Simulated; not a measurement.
# HfO2: convergence and level of theory in optics

How far do the settings move the optical read-outs of HfO2? The cell comes from an older database entry, whose edges can differ from later determinations, mostly by under a per cent.

Calculated with an electronic-structure code; DFT, PBE, plane-wave PAW, default files, scalar-relativistic, independent-particle optical response without local fields.

## (1) The starting structure

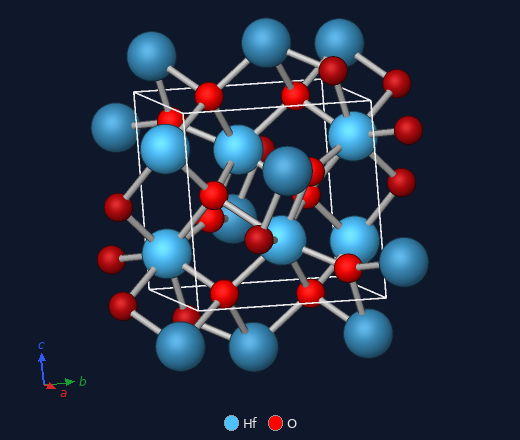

The cell as given, slightly off an axis (hafnium blue, oxygen red). Some periodic images of atoms are drawn too.

As a file:

```cif
data_structure
_symmetry_space_group_name_H-M 'P 1'
_symmetry_Int_Tables_number 1
_cell_length_a 5.1180
_cell_length_b 5.1857
_cell_length_c 5.2841
_cell_angle_alpha 90.000
_cell_angle_beta 99.352
_cell_angle_gamma 90.000
_cell_volume 138.38
loop_
_atom_site_label
_atom_site_type_symbol
_atom_site_fract_x
_atom_site_fract_y
_atom_site_fract_z
_atom_site_occupancy
Hf1 Hf 0.27550 0.46030 0.70800 1
Hf2 Hf 0.72450 0.96030 0.79200 1
Hf3 Hf 0.72450 0.53970 0.29200 1
Hf4 Hf 0.27550 0.03970 0.20800 1
O5 O 0.07420 0.16840 0.84670 1
O6 O 0.92580 0.66840 0.65330 1
O7 O 0.92580 0.83160 0.15330 1
O8 O 0.07420 0.33160 0.34670 1
O9 O 0.44870 0.74190 0.98010 1
O10 O 0.55130 0.24190 0.51990 1
O11 O 0.55130 0.25810 0.01990 1
O12 O 0.44870 0.75810 0.48010 1
```

## (2) Spectrum

With the density converged, the vertical transitions are summed over the zone.

input.yaml

```yaml
crystal:
  lattice:
    - [5.118, 0.0, 0.0]
    - [0.0, 5.1857, 0.0]
    - [-0.8586630598, 0.0, 5.2138671406]
  atoms:
    - { symbol: Hf, position: [0.2755, 0.4603, 0.708] }
    - { symbol: Hf, position: [0.7245, 0.9603, 0.792] }
    - { symbol: Hf, position: [0.7245, 0.5397, 0.292] }
    - { symbol: Hf, position: [0.2755, 0.0397, 0.208] }
    - { symbol: O, position: [0.0742, 0.1684, 0.8467] }
    - { symbol: O, position: [0.9258, 0.6684, 0.6533] }
    - { symbol: O, position: [0.9258, 0.8316, 0.1533] }
    - { symbol: O, position: [0.0742, 0.3316, 0.3467] }
    - { symbol: O, position: [0.4487, 0.7419, 0.9801] }
    - { symbol: O, position: [0.5513, 0.2419, 0.5199] }
    - { symbol: O, position: [0.5513, 0.2581, 0.0199] }
    - { symbol: O, position: [0.4487, 0.7581, 0.4801] }
kpoints:
  mp_grid: { grid: [4, 4, 4] }
scf:
  occupations: { method: fixed }
hamiltonian:
  xc: pbe
  pseudopotentials: { kind: paw }
output:
  optics:
    e_range: [0, 12]
    de: 0.05
    sigma: 0.1
    nscf_kmesh: { grid: [4, 4, 4] }
    bands: { spectra_wanted_up_to: 12 }
```

Command:

```bash
dft run input.yaml --threads 8 --pin off --max-ram 16384MiB --backend cpu --events-out ev --progress --plain --runs-dir out
```

Numbers of over 12 decimals in the logs are rounded to 6 here.

Output:

```text
[...]
Crystal: 12 atoms, lattice volume = 138.378 Å³
Basis set: ecut = 420 eV, 2699 PW (Γ)
Bands: 92, of which v1, the nominal top of the filled ones, is band 76 counted from 1 (75 counted from 0)
[...]
Space group: P21/c (ITA 14), of the structure as read, at distance tolerance 5.2e-5 Å
k-points: 30 of 64
[...]
preconditioner: auto → Resta (q_TF=auto, 2.771 Å⁻¹)  ε∞=5.3  [insulator: Δε(μ)=4.167 eV  Ē_g=18.211 eV  n_scr=52 (ndim 8)  ℏωp=37.9 eV  f_vac=0.076  ε∞_Penn≈5.3]
[...]
SCF 1 converged in 12 iterations: F = -67446.631452 eV  dr2 = 4.67e-12
[...]
SCF converged after 12 iterations
Free energy (F): -67446.631452 eV
[...]
Fermi energy:    14.121291 eV
[...]
(head of the table of spectra)
# eps_inf(xx yy zz) = 5.143216 5.161893 4.867917
# eps_inf_bands = all
# eps_inf_summed_bands(xx yy zz) = 4.889739 4.907830 4.608489
# eps_inf_completed(xx yy zz) = 5.143216 5.161893 4.867917
# k_sum = mesh_cells
# eps2_relative_error = 0.0014
# eps_inf_relative_error = 0.0045
# f_sum_n_eff(xx yy zz) = 61.840963 61.837045 61.562033 of n_electrons = 152.000000
# f_sum_n_eff_momentum_only(xx yy zz) = 56.309810 56.374419 56.218483
# n_bands = 118
# n_bands_set_by = photon_energy
# valid_up_to_ev = 19.829230
# evaluated_top_ev = 82.600000
# all_electron_strengths = true
# band_completion = completed
# lanczos_steps = 9
# wanted_up_to_ev = 12.000000
# change_inside_cells = 0.0013 (estimated)
```

Run time: 78 s. Hardware: 8 threads of Arm Neoverse V1, shared host; peak memory 3.2 GiB; 9.8 min of CPU time.

Numbers from this step:

```
electronic dielectric constant ε∞, mean over x, y and z (by symmetry where fewer were run) : 5.058
absorption onset, first axis (α over 10⁴ cm⁻¹, or the direct gap if that lies higher)      : 4.639 eV
main peak of Im epsilon, first axis                                                        : 7.332 eV
least direct gap on the mesh                                                               : 4.247 eV
bands summed                                                                               : 118
spectra valid up to                                                                        : 19.83 eV
program's estimate of the k-sum error in Im epsilon                                        : 0.14 %
electrons in the f-sum                                                                     : 61.84
```

The Im ε has structure finer than the step of the table below, so its rows give means over 1 eV, whole bins alone (the curve runs from 0 to 12 eV). Peaks (eV: height): E ∥ x 5.9: 6.90, 7.3: 7.11, 9.8: 6.97; E ∥ y 5.9: 5.75, 7.5: 7.05, 9.0: 7.27; E ∥ z 9.7: 9.28.

The Im ε by photon energy; means over each step:

```csv
photon energy (eV),E ∥ x,E ∥ y,E ∥ z
3,0,0,0
4,0.00231,0.162,0.00134
5,1.46,1.68,0.568
6,5.77,5.18,4.00
7,6.35,5.83,4.80
8,6.11,6.37,5.56
9,6.23,6.94,7.93
10,6.59,6.78,8.37
11,4.94,4.55,5.23
```

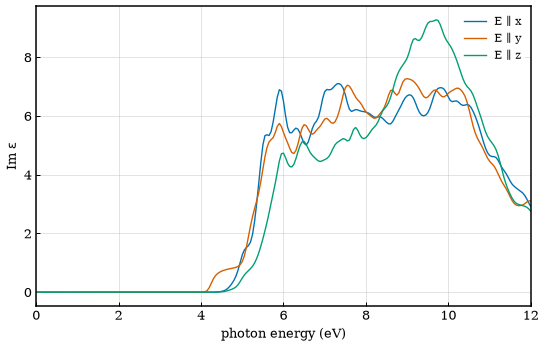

Im ε against photon energy.

## (3) Norm-conserving files

Norm-conserving potentials need a higher cutoff and treat the core region otherwise than PAW, so they check the potentials.

This step: DFT, PBE, plane waves, norm-conserving files, scalar-relativistic, independent-particle optical response without local fields.

input.yaml, as its differences from that of step 2:

```diff
@@ -24,3 +24,3 @@
   xc: pbe
-  pseudopotentials: { kind: paw }
+  pseudopotentials: { kind: nc }
 output:
```

Output:

```text
[...]
Crystal: 12 atoms, lattice volume = 138.378 Å³
Basis set: ecut = 1240 eV, 13735 PW (Γ)
Bands: 60, of which v1, the nominal top of the filled ones, is band 48 counted from 1 (47 counted from 0)
[...]
k-points: 30 of 64
[...]
SCF 1 converged in 9 iterations: F = -9876.356242 eV  dr2 = 4.97e-8
[...]
SCF converged after 9 iterations
Free energy (F): -9876.356242 eV
[...]
Fermi energy:    10.685506 eV
[...]
(head of the table of spectra)
# eps_inf(xx yy zz) = 4.975712 4.993353 4.714060
# eps_inf_bands = all
# eps_inf_summed_bands(xx yy zz) = 4.769611 4.788094 4.504102
# eps_inf_completed(xx yy zz) = 4.975712 4.993353 4.714060
# k_sum = mesh_cells
# eps2_relative_error = 0.0024
# eps_inf_relative_error = 0.0046
# f_sum_n_eff(xx yy zz) = 60.423021 60.548958 60.322696 of n_electrons = 96.000000
# f_sum_n_eff_momentum_only(xx yy zz) = 61.762708 62.008851 61.813839
# n_bands = 91
# n_bands_set_by = photon_energy
# valid_up_to_ev = 20.666630
# evaluated_top_ev = 83.000000
# band_completion = completed
# lanczos_steps = 15
# wanted_up_to_ev = 12.000000
# change_inside_cells = 0.0009 (estimated)
```

Run time: 2.7 min. Hardware: 8 threads; peak memory 3.6 GiB.

Read-outs, printed or worked out from the files:

- electronic dielectric constant ε∞, mean over x, y and z (by symmetry where fewer were run): 4.894
- absorption onset, first axis (α over 10⁴ cm⁻¹, or the direct gap if that lies higher): 4.660 eV
- main peak of Im epsilon, first axis: 7.392 eV
- least direct gap on the mesh: 4.240 eV
- bands summed: 91
- spectra valid up to: 20.67 eV
- program's estimate of the k-sum error in Im epsilon: 0.24 %
- electrons in the f-sum: 60.42

The Im ε, E ∥ x has structure finer than the step of the table below, so its rows give means over 0.5 eV, whole bins alone (the curve runs from 0 to 12 eV). Peaks (eV: height): base run 5.90: 6.90, 7.35: 7.11, 9.80: 6.97; norm-conserving files 5.95: 6.74, 7.40: 6.94, 9.85: 6.89.

The runs together, line E ∥ x. Im ε, E ∥ x against photon energy; means over each step:

```csv
photon energy (eV),base run,norm-conserving files
4.0,6.9e-5,6.0e-5
4.5,0.0673,0.0553
5.0,1.14,1.04
5.5,4.40,4.08
6.0,6.13,5.97
6.5,5.36,5.22
7.0,6.55,6.31
7.5,6.66,6.56
8.0,6.11,6.03
8.5,5.88,5.77
9.0,6.50,6.40
9.5,6.32,6.23
10.0,6.70,6.64
10.5,6.22,6.16
11.0,4.82,4.79
11.5,3.83,3.82
```

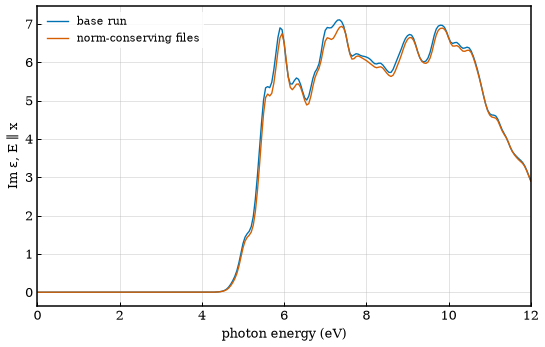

Im ε, E ∥ x, plotted against photon energy.

ε∞ goes from 5.06 to 4.89, the least direct gap hardly moves (4.247 to 4.240 eV), the onset goes from 4.64 to 4.66 eV and the main peak goes from 7.33 to 7.39 eV, at 2.0 times the base run's time.

## (4) Results

- electronic dielectric constant ε∞, mean over x, y and z (by symmetry where fewer were run) (independent particles): 5.06
- absorption onset, first axis (α over 10⁴ cm⁻¹, or the direct gap if that lies higher): 4.64 eV
- main peak of Im epsilon, first axis: 7.33 eV

What this shows: ε∞ moves in “norm-conserving files” (-3 %). The absorption coefficient passes 10⁴ cm⁻¹ at 4.64 eV, in the ultraviolet, so the visible is passed. Excitons and phonon-assisted transitions are missing, and so are local fields; PBE gaps are as a rule too small, which pulls the onset down and ε∞ up. In the base run ε includes the program's bounded estimate of what the bands above those summed add. Spin-orbit coupling is left out although heavy atoms are present.

[Logs are printed without paths, hosts, clocks, repeated set-up lines and the standing remarks that a program may print on its own settings, such as how far it seeks lower states.]

[Hosts, paths, dates, database ids (printed as entryN), source tags and the programs' standing remarks are cut or masked in the printed files.]
